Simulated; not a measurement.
## Field-gradient calculation of NiH2C2N4 (part 1 of 3)

- system: NiH2C2N4 (18 atoms in the cell)
- method: DFT, PBE+U, plane-wave PAW, default files, scalar-relativistic, Ueff = 7 eV on Ni d, spin-polarised

It belongs to a series of runs on one base structure; here: Hubbard U on the d shell, antiparallel start moments at the relaxed positions. Figures and captions count atoms from 1; the log counts them from 0 in places.

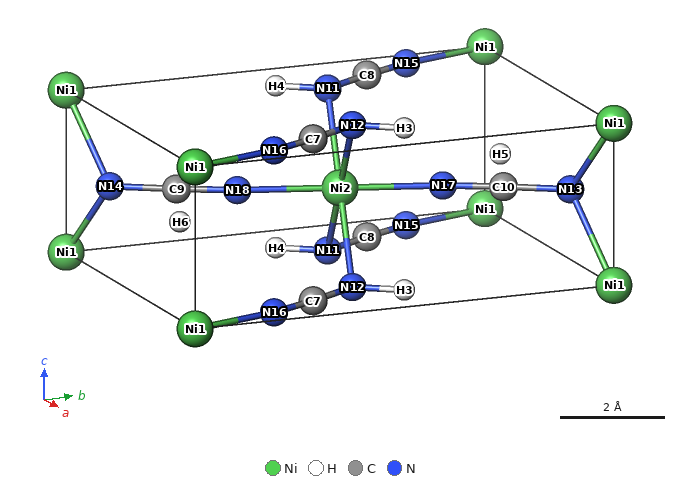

**Figure 1.** The input geometry (ball-and-stick view of the cell of the calculation, seen slightly off an axis; atoms are numbered from 1 in the order of the input).

### Input
```yaml
crystal:
  lattice:
    - [6.457, 0.0, 0.0]
    - [0.0, 8.768, 0.0]
    - [0.0, 0.0, 3.23]
  atoms:
    - { symbol: Ni, position: [0.0, 0.0, 0.0], spin: 2.0 }
    - { symbol: Ni, position: [0.5, 0.5, 0.5], spin: -2.0 }
    - { symbol: H, position: [0.8086789466, 0.5583914943, 0.0] }
    - { symbol: H, position: [0.1913210534, 0.4416085057, 0.0] }
    - { symbol: H, position: [0.3086789466, 0.9416085057, 0.5] }
    - { symbol: H, position: [0.6913210534, 0.0583914943, 0.5] }
    - { symbol: C, position: [0.8239112743, 0.3362109343, 0.0] }
    - { symbol: C, position: [0.1760887257, 0.6637890657, 0.0] }
    - { symbol: C, position: [0.3239112743, 0.1637890657, 0.5] }
    - { symbol: C, position: [0.6760887257, 0.8362109343, 0.5] }
    - { symbol: "N", position: [0.2825424474, 0.537225115, 0.0] }
    - { symbol: "N", position: [0.7174575526, 0.462774885, 0.0] }
    - { symbol: "N", position: [0.7825424474, 0.962774885, 0.5] }
    - { symbol: "N", position: [0.2174575526, 0.037225115, 0.5] }
    - { symbol: "N", position: [0.0926836159, 0.7831482783, 0.0] }
    - { symbol: "N", position: [0.9073163841, 0.2168517217, 0.0] }
    - { symbol: "N", position: [0.5926836159, 0.7168517217, 0.5] }
    - { symbol: "N", position: [0.4073163841, 0.2831482783, 0.5] }
magnetization:
  spin_polarized: true
kpoints:
  mp_grid: { grid: [5, 3, 9] }
scf:
  occupations: { method: fermi_dirac, width: 0.02 }
hamiltonian:
  xc: pbe
  pseudopotentials: { kind: paw }
  hubbard: [{ species: Ni, l: d, u_eff: 7.0 }]
output:
  forces: true
  stress: true
  populations: true
  efg:
    quadrupole_moments_barn: { Ni: 0.162, H: 0.00285783, "N": 0.02044 }
    contact_densities: true
  write_density: true
  write_potential: true
  elf: true
  volumetric_format: npy
```

Command:
```bash
dft run input.yaml --threads 2 --pin off --max-ram 5120MiB --backend cpu --events-out ev --progress --plain --runs-dir out
```

### The program's output
```
Ni: projections on atomic orbitals take those of the free atom [Ne] 3s2 3p6 3d8 4s2, of charge +0.00 (hamiltonian.pseudopotentials.projection_atoms); the dataset's partial waves leave at most 1.6e-6 of an orbital's norm unspanned inside its sphere
H: projections on atomic orbitals take those of the free atom 1s1, of charge +0.00 (hamiltonian.pseudopotentials.projection_atoms); the dataset's partial waves leave at most 1.2e-11 of an orbital's norm unspanned inside its sphere
C: projections on atomic orbitals take those of the free atom [He] 2s2 2p2, of charge +0.00 (hamiltonian.pseudopotentials.projection_atoms); the dataset's partial waves leave at most 3.7e-9 of an orbital's norm unspanned inside its sphere
N: projections on atomic orbitals take those of the free atom [He] 2s2 2p3, of charge +0.00 (hamiltonian.pseudopotentials.projection_atoms); the dataset's partial waves leave at most 9.3e-9 of an orbital's norm unspanned inside its sphere
Engine: dft, aarch64-unknown-linux-gnu
Pseudopotentials: kind: paw
Pseudopotential: Ni, paw, valence charge 18, recommended cutoff 420 eV (normal), Ni.paw
Pseudopotential: H, paw, valence charge 1, recommended cutoff 420 eV (normal), H.paw
Pseudopotential: C, paw, valence charge 4, recommended cutoff 420 eV (normal), C.paw
Pseudopotential: N, paw, valence charge 5, recommended cutoff 420 eV (normal), N.paw
Functional definition: PBE
  parameter kappa = 0.804
  parameter beta = 0.06672455060314922
  exchange = pbe_x(kappa = kappa, mu = beta*pi^2/3)
  correlation = pbe_c(beta = beta)
Crystal: 18 atoms, lattice volume = 182.866 Å³
Basis set: ecut = 420 eV, 3555 PW (Γ), exchange–correlation on 90×120×48 points (8 copies of the dense FFT grid, shifted against one another)
Bands: 68, of which v1, the nominal top of the filled ones, is band 48 counted from 1 (47 counted from 0)
Symmetry: 4 space group operations
Space group: P2/m (ITA 10), of the structure as read, at distance tolerance 5.7e-5 Å
Magnetic group: BNS 58.397 (UNI 495), of the structure as read, at distance tolerance 5.7e-5 Å
k-points: 40 of 135
Non-local potential: Ni, projectors of the file, l = 0: 3, l = 1: 2, l = 2: 3, l = 3: 1
Non-local potential: H, projectors of the file, l = 0: 2, l = 1: 1
Non-local potential: C, projectors of the file, l = 0: 2, l = 1: 2, l = 2: 1
Non-local potential: N, projectors of the file, l = 0: 2, l = 1: 2, l = 2: 1
PAW form: soft (Blöchl's): semilocal exchange-correlation on the pseudo side does not see the compensation charge
PAW one-centre angular grid: Ni, 590 points (default); XC on 64 Gauss nodes
PAW one-centre angular grid: H, 110 points (default); XC on 64 Gauss nodes
PAW one-centre angular grid: C, 110 points (default); XC on 64 Gauss nodes
PAW one-centre angular grid: N, 110 points (default); XC on 64 Gauss nodes
Initial density: superposition of atomic densities (chi_scale 0.1, normalization cell, long waves kept (reshape's long-wave potential 0.20 eV rms))
Starting moments: Σ|m| = 4 μB on 2 of 18 sites
Starting magnetic order: altermagnet, d-wave, planar spin-momentum locking; spin-degenerate planes through Γ normal to [0 1 0], [1 0 0] of the run's lattice
Initial wavefunctions: pseudopotential atomic-orbital guess
Functional: x = pbe(κ = 0.804, μ = 0.2195149727645171), c = pbe(β = 0.06672455060314922)
SCF iter   1: F=—  HF=-15834.578578 eV  |F-HF|=—  |Δ(HF+E_count)|=         —  Δρ=1.75e-1 (↑1.75e-1 ↓1.75e-1)  dr2=1.47e2  dr2_m=1.41e1  M=-0.000 μB ∫|m|=0.439 μB  β_m=0.30  ethr=3.10e-3  ⟨swp⟩=6.0  Hψ=23611  notcnv=0  defer=9
preconditioner: auto → Kerker (q_TF=auto, 2.450 Å⁻¹)  [metal: Δε(μ)=0.009 eV  Ē_g=15.663 eV  σ=0.020 eV  W_gap=0.11  n_scr=52 (ndim 8)  ℏωp=24.6 eV  f_vac=0.035  D(μ)=8.95/eV (n_scr^D=84)]
spin=Collinear: Kerker preconditioning applied to the charge; magnetization (m = ρ↑ − ρ↓) channel mixes plain (no charge-response kernel on spin).
SCF iter   2: F=—  HF=-15814.479039 eV  |F-HF|=—  |Δ(HF+E_count)|=    2.01e1  Δρ=4.91e-2 (↑4.91e-2 ↓4.91e-2)  dr2=1.80e1  dr2_m=5.93e-1  M=0.000 μB ∫|m|=3.620 μB  β_m=0.30  ethr=3.10e-3  ⟨swp⟩=3.9  Hψ=13599  notcnv=0  defer=938
preconditioner: auto → Resta (q_TF=auto, 2.450 Å⁻¹)  ε∞=3.9  [insulator: Δε(μ)=0.159 eV  Ē_g=14.364 eV  σ=0.020 eV  W_gap=0.95  n_scr=52 (ndim 8)  ℏωp=24.6 eV  f_vac=0.026  D(μ)=0.18/eV (n_scr^D=0)  ε∞_Penn≈3.9]
spin=Collinear: Resta preconditioning applied to the charge; magnetization (m = ρ↑ − ρ↓) channel mixes plain (no charge-response kernel on spin).
SCF iter   3: F=—  HF=-15811.762454 eV  |F-HF|=—  |Δ(HF+E_count)|=    2.72e0  Δρ=3.22e-2 (↑3.22e-2 ↓3.22e-2)  dr2=8.04e0  dr2_m=3.32e-1  M=-0.000 μB ∫|m|=3.677 μB  β_m=1.00  ethr=3.10e-3  ⟨swp⟩=2.4  Hψ=10280  notcnv=0  defer=914
SCF iter   4: F=—  HF=-15810.228190 eV  |F-HF|=—  |Δ(HF+E_count)|=    1.53e0  Δρ=1.73e-2 (↑1.73e-2 ↓1.73e-2)  dr2=9.25e-1  dr2_m=2.19e-1  M=-0.000 μB ∫|m|=3.904 μB  β_m=1.00  ethr=3.10e-3  ⟨swp⟩=3.5  Hψ=9137  notcnv=0  defer=914
SCF iter   5: F=—  HF=-15811.212941 eV  |F-HF|=—  |Δ(HF+E_count)|=   9.85e-1  Δρ=1.39e-2 (↑1.39e-2 ↓1.38e-2)  dr2=7.11e-1  dr2_m=1.08e-1  M=0.000 μB ∫|m|=3.972 μB  β_m=1.00  ethr=9.63e-4  ⟨swp⟩=2.6  Hψ=9582  notcnv=0  defer=1058
SCF iter   6: F=—  HF=-15811.876217 eV  |F-HF|=—  |Δ(HF+E_count)|=   6.63e-1  Δρ=6.16e-3 (↑6.15e-3 ↓6.16e-3)  dr2=2.57e-1  dr2_m=9.41e-3  M=0.000 μB ∫|m|=3.954 μB  β_m=1.00  ethr=7.41e-4  ⟨swp⟩=2.0  Hψ=6278  notcnv=0  defer=1058
SCF iter   7: F=—  HF=-15812.304643 eV  |F-HF|=—  |Δ(HF+E_count)|=   4.28e-1  Δρ=2.34e-3 (↑2.34e-3 ↓2.34e-3)  dr2=4.00e-2  dr2_m=1.49e-3  M=0.000 μB ∫|m|=3.945 μB  β_m=0.30  ethr=2.68e-4  ⟨swp⟩=2.1  Hψ=8056  notcnv=0  defer=1066
Mixer restart at iter 7: flushing history
spin-set hold released at iteration 7 (site moments contracting): the magnetisation degrees of freedom join the quasi-Newton model from the next iteration; the mixer history was flushed
SCF iter   8: F=—  HF=-15812.592492 eV  |F-HF|=—  |Δ(HF+E_count)|=   2.88e-1  Δρ=3.26e-3 (↑3.26e-3 ↓3.26e-3)  dr2=5.71e-2  dr2_m=8.47e-3  M=0.000 μB ∫|m|=3.958 μB  β_m=0.57  ethr=4.16e-5  ⟨swp⟩=3.0  Hψ=6862  notcnv=0  defer=1066
SCF iter   9: F=—  HF=-15812.993471 eV  |F-HF|=—  |Δ(HF+E_count)|=   4.01e-1  Δρ=4.66e-3 (↑4.66e-3 ↓4.66e-3)  dr2=7.29e-2  dr2_m=9.21e-4  M=0.000 μB ∫|m|=3.959 μB  β_m=0.54  ethr=4.16e-5  ⟨swp⟩=3.9  Hψ=11694  notcnv=0  defer=1066
SCF iter  10: F=—  HF=-15812.969773 eV  |F-HF|=—  |Δ(HF+E_count)|=   2.37e-2  Δρ=1.20e-3 (↑1.20e-3 ↓1.20e-3)  dr2=3.28e-3  dr2_m=1.81e-3  M=0.000 μB ∫|m|=3.968 μB  β_m=0.60  ethr=4.16e-5  ⟨swp⟩=3.0  Hψ=11016  notcnv=0  defer=1056
SCF iter  11: F=—  HF=-15812.971434 eV  |F-HF|=—  |Δ(HF+E_count)|=   1.66e-3  Δρ=5.12e-4 (↑5.12e-4 ↓5.11e-4)  dr2=8.53e-4  dr2_m=1.97e-4  M=0.000 μB ∫|m|=3.962 μB  β_m=0.58  ethr=3.42e-6  ⟨swp⟩=2.4  Hψ=8175  notcnv=0  defer=1056
SCF iter  12: F=—  HF=-15812.971443 eV  |F-HF|=—  |Δ(HF+E_count)|=   8.95e-6  Δρ=1.83e-4 (↑1.83e-4 ↓1.83e-4)  dr2=1.00e-4  dr2_m=2.78e-5  M=0.000 μB ∫|m|=3.960 μB  β_m=0.79  ethr=8.89e-7  ⟨swp⟩=2.0  Hψ=7278  notcnv=0  defer=1056
SCF iter  13: F=—  HF=-15812.971556 eV  |F-HF|=—  |Δ(HF+E_count)|=   1.13e-4  Δρ=1.05e-4 (↑1.05e-4 ↓1.05e-4)  dr2=5.78e-5  dr2_m=4.37e-6  M=0.000 μB ∫|m|=3.958 μB  β_m=0.73  ethr=1.05e-7  ⟨swp⟩=2.1  Hψ=8014  notcnv=0  defer=1056
SCF iter  14: F=—  HF=-15812.971557 eV  |F-HF|=—  |Δ(HF+E_count)|=   1.21e-7  Δρ=5.09e-5 (↑5.09e-5 ↓5.07e-5)  dr2=6.62e-6  dr2_m=2.22e-6  M=0.000 μB ∫|m|=3.958 μB  β_m=0.87  ethr=6.02e-8  ⟨swp⟩=2.0  Hψ=7263  notcnv=0  defer=1056
SCF iter  15: F=—  HF=-15812.971568 eV  |F-HF|=—  |Δ(HF+E_count)|=   1.18e-5  Δρ=2.54e-5 (↑2.54e-5 ↓2.54e-5)  dr2=1.14e-6  dr2_m=4.67e-7  M=0.000 μB ∫|m|=3.958 μB  β_m=0.93  ethr=6.89e-9  ⟨swp⟩=2.1  Hψ=7535  notcnv=0  defer=1056
SCF iter  16: F=—  HF=-15812.971579 eV  |F-HF|=—  |Δ(HF+E_count)|=   1.04e-5  Δρ=1.50e-5 (↑1.40e-5 ↓1.50e-5)  dr2=7.20e-7  dr2_m=1.43e-7  M=0.000 μB ∫|m|=3.958 μB  β_m=0.97  ethr=1.18e-9  ⟨swp⟩=3.0  Hψ=9053  notcnv=0  defer=1056
SCF iter  17: F=—  HF=-15812.971582 eV  |F-HF|=—  |Δ(HF+E_count)|=   3.02e-6  Δρ=1.39e-5 (↑1.39e-5 ↓1.18e-5)  dr2=1.16e-6  dr2_m=4.80e-8  M=0.000 μB ∫|m|=3.958 μB  β_m=0.98  ethr=7.50e-10  ⟨swp⟩=3.0  Hψ=8680  notcnv=0  defer=1056
SCF iter  18: F=—  HF=-15812.971583 eV  |F-HF|=—  |Δ(HF+E_count)|=   9.38e-7  Δρ=1.23e-5 (↑1.09e-5 ↓1.23e-5)  dr2=1.07e-6  dr2_m=3.44e-8  M=0.000 μB ∫|m|=3.958 μB  β_m=0.99  ethr=7.50e-10  ⟨swp⟩=2.3  Hψ=7620  notcnv=0  defer=1056
SCF iter  19: F=—  HF=-15812.971583 eV  |F-HF|=—  |Δ(HF+E_count)|=   5.17e-7  Δρ=1.11e-5 (↑1.05e-5 ↓1.11e-5)  dr2=3.97e-7  dr2_m=2.03e-8  M=0.000 μB ∫|m|=3.958 μB  β_m=0.91  ethr=7.50e-10  ⟨swp⟩=2.0  Hψ=8029  notcnv=0  defer=1056
SCF iter  20: F=-15812.971584 eV  HF=-15812.971584 eV  |F-HF|=8.08e-8  |Δ(HF+E_count)|=   2.47e-7  Δρ=5.02e-6 (↑4.71e-6 ↓5.02e-6)  dr2=9.21e-8  dr2_m=6.71e-9  M=0.000 μB ∫|m|=3.958 μB  ethr=1.04e-10  ⟨swp⟩=17.0  Hψ=47613  notcnv=0
SCF 1 converged in 20 iterations: F = -15812.971584 eV  dr2 = 9.21e-8
  greatest PAW one-centre occupation: 1.002 electrons in one spin orbital (limit 2), on the Ni atom at site 1 (counted from 0), in its partial waves of l = 1
Symmetry: 2 space group operations
k-points: 68 of 135
Initial density: read from a saved state, or passed on in memory by an earlier SCF of this step, an earlier step, the calling program or the single point that the run made first
Starting moments: Σ|m| = 4 μB on 2 of 18 sites; this step starts from the density that it was given
Initial wavefunctions: those read from a saved state, or passed on in memory by an earlier step or the calling program
iter 1 solved again at ethr=9.59e-11 eV; its pass at ethr=1.04e-6 eV (dr2=9.21e-8 eV) is discarded
SCF iter   1: F=—  HF=-15812.971584 eV  |F-HF|=—  |Δ(HF+E_count)|=         —  Δρ=5.02e-6 (↑4.71e-6 ↓5.02e-6)  dr2=9.21e-8  dr2_m=6.71e-9  M=0.000 μB ∫|m|=3.958 μB  ethr=9.59e-11  ⟨swp⟩=1.0  Hψ=35897  notcnv=0
preconditioner: auto → Resta (q_TF=auto, 2.450 Å⁻¹)  ε∞=4.0  [insulator: Δε(μ)=3.110 eV  Ē_g=14.266 eV  σ=0.020 eV  W_gap=1.00  n_scr=52 (ndim 8)  ℏωp=24.6 eV  f_vac=0.108  D(μ)=0.00/eV (n_scr^D=0)  ε∞_Penn≈4.0]
spin=Collinear: Resta preconditioning applied to the charge; magnetization (m = ρ↑ − ρ↓) channel mixes plain (no charge-response kernel on spin).
an SCF along what the orbitals of the run's state read of its open shells (or to have them read: on a GPU, or by another smearing), with 2 of the crystal's symmetry operations given up (68 k-points in place of 40), reached no lower state that the run goes on to. This is no proof of a minimum
SCF converged after 20 iterations
Magnetization: 0.0000 μB (48.0000 up, 48.0000 down)
Absolute magnetization: 3.9590 μB (∫|ρ↑−ρ↓|, with the PAW one-centre terms)
Spin contamination: 2.0048 ħ² per cell (⟨S²⟩ above its minimum at these occupations)
Per-site moments (μB) at R_I (Å): [(1.676275386215749, 0.8222426093018238), (-1.6762829081858392, 0.8222426093018238), (0.0006601608496802561, 0.4226462111197203), (0.0006601608496802619, 0.4226462111197203), (-0.0006601303878981999, 0.42264621111972045), (-0.0006601303878982044, 0.42264621111972056), (0.0012405381919405143, 0.4855042498881888), (0.0012405381919405173, 0.4855042498881891), (-0.0012405464242349652, 0.4855042498881887), (-0.0012405464242349778, 0.4855042498881891), (-0.021460669176563512, 0.4226462111197203), (-0.021460669176563512, 0.4226462111197203), (0.02146152814824745, 0.42264621111972056), (0.02146152814824743, 0.42264621111972045), (0.0014502179482132002, 0.4855042498881891), (0.0014502179482131672, 0.4855042498881888), (-0.001449531720697118, 0.4855042498881891), (-0.0014495317206971385, 0.4855042498881887)]
Free energy (F): -15812.971584 eV
Harris-Foulkes:  -15812.971584 eV  (|F-HF|=8.08e-8)
Internal energy: -15812.971584 eV  (E = F + TS)
E sigma→0 (E₀):  -15812.971584 eV
Fermi energy:    5.903928 eV
--- Per-component energies (eV) ---
  E_band       = -1363.703939
  E_kinetic    = 2003.045402
  E_local      = -14779.251713  (includes V_loc(G=0)·N_el)
  E_nonlocal   = 1768.469362
  E_hartree    = 6009.579068
  E_xc         = -861.823067
  E_vxc        = -1090.887940  (∫ρ·V_xc dr)
  E_hubbard    = 2.114996  (on-site DFT+U / exact-exchange correction)
  E_vhub       = -53.459615  (the Hubbard potential's part of the band-sum identity)
  E_paw        = -4679.137487  (= ΣΔE_a)
  E_vpaw       = -1230.748498  (= ΣTr[D̂ρ^β])
  E_aug_tail   = -0.003048  (compensation charges beyond the density's cutoff)
  E_ewald      = -5275.965097
  E_smearing   = -0.000000  (= −TS)
  E_closure    = 0.000000  (closes the sum)
  Σ components = -15812.971584   (vs F -15812.971584, Δ=0.00e0)
--- Forces (eV/Å), atoms counted from 1 ---
  atom   1  Ni     0.00000000    -0.00000000     0.00000000
  atom   2  Ni     0.00000000     0.00000000     0.00000000
  atom   3  H      0.02326830    -0.03324967     0.00000000
  atom   4  H     -0.02326830     0.03324967     0.00000000
  atom   5  H      0.02326155     0.03325056     0.00000000
  atom   6  H     -0.02326155    -0.03325056     0.00000000
  atom   7  C      0.02139888    -0.06702464     0.00000000
  atom   8  C     -0.02139888     0.06702464     0.00000000
  atom   9  C      0.02141492     0.06705918     0.00000000
  atom  10  C     -0.02141492    -0.06705918     0.00000000
  atom  11  N     -0.38409448     0.18005240     0.00000000
  atom  12  N      0.38409448    -0.18005240     0.00000000
  atom  13  N     -0.38404931    -0.18000029     0.00000000
  atom  14  N      0.38404931     0.18000029     0.00000000
  atom  15  N      0.24969430    -0.83218725     0.00000000
  atom  16  N     -0.24969430     0.83218725     0.00000000
  atom  17  N      0.24970422     0.83220835     0.00000000
  atom  18  N     -0.24970422    -0.83220835     0.00000000
  max |Σ_I F_I| component: 1.11e-16 eV/Å
--- Stress (GPa, compression-positive) ---
        3.277402       0.000081       0.000000
        0.000080       3.906931      -0.000000
        0.000000      -0.000000       4.456286
  P = ⅓ Tr σ = 3.8802 GPa (38.802 kbar)
```

The run behind this (18 atoms in its input) needed 4.5 min of wall time on 2 threads of Arm Neoverse N1, with a peak memory of 2.7 GiB. The host was shared with other jobs. The program was a development build.
